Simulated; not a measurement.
# SnH4O3: one molecule under many settings

How do the results and run time of SnH4O3 respond when the settings are drawn wide?

Method: the settings change from run to run; program: unnamed code, Gaussian basis.

## (1) The relaxed structure

The structure was relaxed beforehand with PBE0-D4 in a triple-zeta def2 set. Sn takes a core potential in def2 sets; no spin-orbit term is included.

8 atoms, charge 0, spin multiplicity 1.

Atoms are counted from 1 here; the program's logs count them from 0.

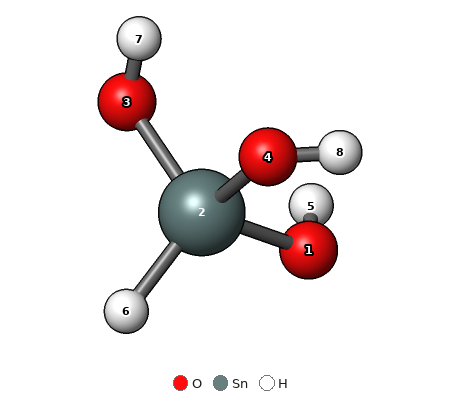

The geometry (oxygen red, tin teal, hydrogen white); atoms are numbered from 1 in the order of the file.

As a file:

```
atom    x (Å)    y (Å)    z (Å)
  O1  -1.1455   1.1196  -0.8395
 Sn2   0.0523   0.3120   0.4753
  O3   1.7840   0.0882  -0.4001
  O4  -0.6305  -1.4832   0.8319
  H5  -0.7299   1.1985  -1.7025
  H6   0.1666   1.2414   1.8823
  H7   1.9784  -0.8362  -0.5774
  H8  -1.3832  -1.6976   0.2742
```

## (2) revPBE/def2-SVPD

Set apart from the defaults: atoms shaken by 0.08 Å, the search for lower states set to off.

in.yaml reads:

```yaml
crystal:
  periodic: [false, false, false]
  atoms:
    - {symbol: O, position_ang: [-1.052965, 1.050758, -0.846880]}
    - {symbol: Sn, position_ang: [-0.061052, 0.369988, 0.434831]}
    - {symbol: O, position_ang: [1.781743, 0.171449, -0.463960]}
    - {symbol: O, position_ang: [-0.650671, -1.640579, 0.861187]}
    - {symbol: H, position_ang: [-0.729662, 1.252723, -1.601638]}
    - {symbol: H, position_ang: [0.319264, 1.212388, 1.824057]}
    - {symbol: H, position_ang: [1.883986, -0.785552, -0.536804]}
    - {symbol: H, position_ang: [-1.391232, -1.726845, 0.278703]}
basis:
  gaussian: {orbitals: def2-SVPD}
hamiltonian: {xc: {name: revPBE}}
scf: {lower_state_search: off}
```

Started as:

```
$ dft run in.yaml --threads 4 --pin off --events-out ev --progress --plain --max-ram 10444MiB
```

Standard output:

```text
Functional definition: revPBE
  name "revPBE"
  cite "Zhang & Yang, Phys. Rev. Lett. 80, 890 (1998) doi:10.1103/PhysRevLett.80.890"
  cite "Perdew, Burke & Ernzerhof, Phys. Rev. Lett. 77, 3865 (1996) doi:10.1103/PhysRevLett.77.3865"
  parameter kappa = 1.245
  parameter beta = 0.06672455060314922
  exchange = pbe_x(kappa = kappa, mu = beta*pi^2/3)
  correlation = pbe_c(beta = beta)
these checks for a lower state are left out or cut short: stability, starts, cluster_reference, orbital_swaps, neighbouring_geometries, increment
1164 factors; their error is unknown
mean field evaluation 1: about -12011.6376 eV, gradient 1.1e2 eV
mean field evaluation 2: about -11844.1239 eV, gradient 2.6e2 eV
mean field evaluation 4: about -12028.8853 eV, gradient 4.2e1 eV
mean field evaluation 8: about -12032.1420 eV, gradient 5.0e-1 eV
mean field evaluation 16: about -12032.1069 eV, gradient 6.7e-5 eV
mean field -12032.10691148 eV, -442.1717733420 hartree, gradient 1.3e-6 eV, S^2 0.000000; 0 other end points of the search recorded, 0 dependent functions left out
reference -12032.10697234 eV, -442.1717755786 hartree; 25, 25 occupied and 108, 108 virtual orbitals, 1164 factors
Total energy: -12032.10697234 eV, -442.1717755786 hartree
Checks for a lower state left out: stability, starts, cluster_reference, orbital_swaps, neighbouring_geometries, increment
```

It took 0.6 s on 4 threads of Arm Neoverse V2, shared host.

## (3) rPW86-PBE/def2-SVP

Options: a grid of angular degree 11, a point charge of 0.50 e beside it.

in.yaml reads:

```yaml
crystal:
  periodic: [false, false, false]
  atoms:
    - {symbol: O, position_ang: [-1.145499, 1.119639, -0.839515]}
    - {symbol: Sn, position_ang: [0.052302, 0.311994, 0.475268]}
    - {symbol: O, position_ang: [1.783994, 0.088231, -0.400149]}
    - {symbol: O, position_ang: [-0.630521, -1.483163, 0.831938]}
    - {symbol: H, position_ang: [-0.729929, 1.198457, -1.702489]}
    - {symbol: H, position_ang: [0.166589, 1.241422, 1.882347]}
    - {symbol: H, position_ang: [1.978376, -0.836167, -0.577360]}
    - {symbol: H, position_ang: [-1.383211, -1.697612, 0.274160]}
basis:
  gaussian: {orbitals: def2-SVP, final_grid: {core_spheres: 5, valence_spheres: 4, degree: 11}, point_charges: [{charge: 0.50, position_ang: [6.311, -0.209, 0.309]}]}
hamiltonian: {xc: {name: rPW86-PBE}}
output: {forces: true}
```

The command is unchanged.

Standard output (excerpt; [...] marks lines left out):

```text
Functional definition: rPW86-PBE
  name "rPW86-PBE"
  cite "Murray, Lee & Langreth, J. Chem. Theory Comput. 5, 2754 (2009) doi:10.1021/ct900365q"
  cite "Perdew, Burke & Ernzerhof, Phys. Rev. Lett. 77, 3865 (1996) doi:10.1103/PhysRevLett.77.3865"
  parent pbe
[...]
952 factors; their error is unknown
[...]
mean field -12050.23213687 eV, -442.8378630894 hartree, gradient 2.0e-5 eV, S^2 0.000000; 0 other end points of the search recorded, 0 dependent functions left out
[...]
reference -12050.23224973 eV, -442.8378672367 hartree; 25, 25 occupied and 63, 63 virtual orbitals, 952 factors
Total energy: -12050.23224973 eV, -442.8378672367 hartree
Atom 0 at    -1.145499     1.119639    -0.839515 Å, force    -0.988217     0.280397    -0.065356 eV/Å
Atom 1 at     0.052302     0.311994     0.475268 Å, force    -0.066520     0.503886     0.806824 eV/Å
Atom 2 at     1.783994     0.088231    -0.400149 Å, force     1.238349     0.665743    -0.389799 eV/Å
Atom 3 at    -0.630521    -1.483163     0.831938 Å, force     0.107085    -1.139079     0.827976 eV/Å
Atom 4 at    -0.729929     1.198457    -1.702489 Å, force     0.224867     0.142095    -0.840405 eV/Å
Atom 5 at     0.166589     1.241422     1.882347 Å, force     0.073788     0.257970     0.391394 eV/Å
Atom 6 at     1.978376    -0.836167    -0.577360 Å, force    -0.002656    -0.754764    -0.173635 eV/Å
Atom 7 at    -1.383211    -1.697612     0.274160 Å, force    -0.562158     0.024332    -0.554697 eV/Å
Dipole moment:    -0.100643    -0.101691    -0.158395 e Å
```

Run time: 0.45 s. Hardware: 4 threads of Arm Neoverse V2, shared host.

Largest force 1.459 eV/Å, dipole 1.03 D.

## (4) LC-wPBE/ANO-RCC-VTZP

Options: charge +1, multiplicity 2.

in.yaml: that of step 3 with these lines changed.

```diff
@@ -12,4 +12,6 @@
 basis:
-  gaussian: {orbitals: def2-SVP, final_grid: {core_spheres: 5, valence_spheres: 4, degree: 11}, point_charges: [{charge: 0.50, position_ang: [6.311, -0.209, 0.309]}]}
-hamiltonian: {xc: {name: rPW86-PBE}}
+  gaussian: {orbitals: ANO-RCC-VTZP}
+total_charge: 1
+magnetization: {spin_polarized: true, initial_magnetization: 1}
+hamiltonian: {xc: {name: LC-wPBE}}
 output: {forces: true}
```

Launched as before.

Standard output (excerpt; [...] marks lines left out):

```text
Functional definition: LC-wPBE
  name "LC-wPBE"
  cite "Vydrov & Scuseria, J. Chem. Phys. 125, 234109 (2006) doi:10.1063/1.2409292"
  cite "Heyd & Scuseria, J. Chem. Phys. 120, 7274 (2004) doi:10.1063/1.1668634"
  cite "Ernzerhof & Perdew, J. Chem. Phys. 109, 3313 (1998) doi:10.1063/1.476928"
  cite "Perdew, Burke & Ernzerhof, Phys. Rev. Lett. 77, 3865 (1996) doi:10.1103/PhysRevLett.77.3865"
  parent pbe
[...]
1522 factors; their error is unknown
440 factors; integrals over basis functions are off by at most 2.3e-5 eV
[...]
mean field -174259.43977432 eV, -6403.9162944157 hartree, gradient 1.0e-5 eV, S^2 0.763304; 6 other end points of the search recorded, 0 dependent functions left out
[...]
reference -174259.43977435 eV, -6403.9162944168 hartree; 39, 38 occupied and 175, 176 virtual orbitals, 1522 factors
Total energy: -174259.43977435 eV, -6403.9162944168 hartree
Relativity: scalar
Atom 0 at    -1.145499     1.119639    -0.839515 Å, force    -1.465411     0.551203    -0.571189 eV/Å
Atom 1 at     0.052302     0.311994     0.475268 Å, force     3.082171    -1.693599     2.428685 eV/Å
Atom 2 at     1.783994     0.088231    -0.400149 Å, force    -1.331732     0.359138     0.246864 eV/Å
Atom 3 at    -0.630521    -1.483163     0.831938 Å, force    -0.114108     0.945614    -0.490035 eV/Å
Atom 4 at    -0.729929     1.198457    -1.702489 Å, force     0.198908     0.301676    -1.230382 eV/Å
Atom 5 at     0.166589     1.241422     1.882347 Å, force    -0.271047     0.128506    -0.312889 eV/Å
Atom 6 at     1.978376    -0.836167    -0.577360 Å, force     0.162131    -0.108108    -0.105867 eV/Å
Atom 7 at    -1.383211    -1.697612     0.274160 Å, force    -0.260911    -0.484430     0.034814 eV/Å
Dipole moment:    -0.566722     0.263920    -0.543349 e Å
```

Wall time 43 s (4 threads of Arm Neoverse V2, shared host); peak memory 1.2 GiB.

Largest force 4.274 eV/Å, ⟨S²⟩ 0.763.

## (5) CAM-B3LYP/ANO-RCC-VTZP

Options: atoms shaken by 0.15 Å, the search for lower states set to full.

in.yaml reads:

```yaml
crystal:
  periodic: [false, false, false]
  atoms:
    - {symbol: O, position_ang: [-1.462302, 1.213572, -1.150032]}
    - {symbol: Sn, position_ang: [0.095241, 0.287298, 0.253178]}
    - {symbol: O, position_ang: [1.995576, -0.086896, -0.269617]}
    - {symbol: O, position_ang: [-0.648355, -1.351793, 1.068525]}
    - {symbol: H, position_ang: [-0.929085, 1.133041, -1.620016]}
    - {symbol: H, position_ang: [0.481756, 1.198377, 2.065077]}
    - {symbol: H, position_ang: [1.976070, -0.619416, -0.507673]}
    - {symbol: H, position_ang: [-1.429486, -1.583534, 0.334297]}
basis:
  gaussian: {orbitals: ANO-RCC-VTZP}
hamiltonian: {xc: {name: CAM-B3LYP}}
scf: {lower_state_search: full}
output: {forces: true}
```

Same command.

Standard output (excerpt; [...] marks lines left out):

```text
Functional definition: CAM-B3LYP
  name "CAM-B3LYP"
  cite "Yanai, Tew & Handy, Chem. Phys. Lett. 393, 51 (2004) doi:10.1016/j.cplett.2004.06.011"
  cite "Iikura, Tsuneda, Yanai & Hirao, J. Chem. Phys. 115, 3540 (2001) doi:10.1063/1.1383587"
  cite "Becke, Phys. Rev. A 38, 3098 (1988) doi:10.1103/PhysRevA.38.3098"
  cite "Lee, Yang & Parr, Phys. Rev. B 37, 785 (1988) doi:10.1103/PhysRevB.37.785"
  cite "Vosko, Wilk & Nusair, Can. J. Phys. 58, 1200 (1980) doi:10.1139/p80-159"
[...]
  # Exact exchange under (alpha + beta erf(omega r))/r, Becke's under what is left of 1/r.
[...]
1652 factors; their error is unknown
370 factors; integrals over basis functions are off by at most 1.1e-5 eV
[...]
mean field -174277.59758938 eV, -6404.5835818111 hartree, gradient 1.3e-5 eV, S^2 0.000000; 0 other end points of the search recorded, 0 dependent functions left out
[...]
reference -174277.59775982 eV, -6404.5835880748 hartree; 39, 39 occupied and 175, 175 virtual orbitals, 1652 factors
Total energy: -174277.59775982 eV, -6404.5835880748 hartree
Relativity: scalar
Atom 0 at    -1.462302     1.213572    -1.150032 Å, force   -21.099982     1.642636    24.091689 eV/Å
Atom 1 at     0.095241     0.287298     0.253178 Å, force    -0.417480     2.282787     3.066926 eV/Å
Atom 2 at     1.995576    -0.086896    -0.269617 Å, force     0.732189    82.536399    36.631743 eV/Å
Atom 3 at    -0.648355    -1.351793     1.068525 Å, force    -3.144064    -0.509477    -4.117775 eV/Å
Atom 4 at    -0.929085     1.133041    -1.620016 Å, force    23.556301    -2.897022   -23.136202 eV/Å
Atom 5 at     0.481756     1.198377     2.065077 Å, force    -0.609194    -0.743018    -2.553804 eV/Å
Atom 6 at     1.976070    -0.619416    -0.507673 Å, force    -1.843914   -82.736565   -37.178214 eV/Å
Atom 7 at    -1.429486    -1.583534     0.334297 Å, force     2.826145     0.424260     3.195637 eV/Å
Dipole moment:     0.042095    -0.204971    -0.319841 e Å
```

Run time: 15 s. Hardware: 4 threads of Arm Neoverse V2, shared host; peak memory 1.3 GiB.

Largest force 90.725 eV/Å, dipole 1.84 D.

(Part 1 of 2 ends here.)
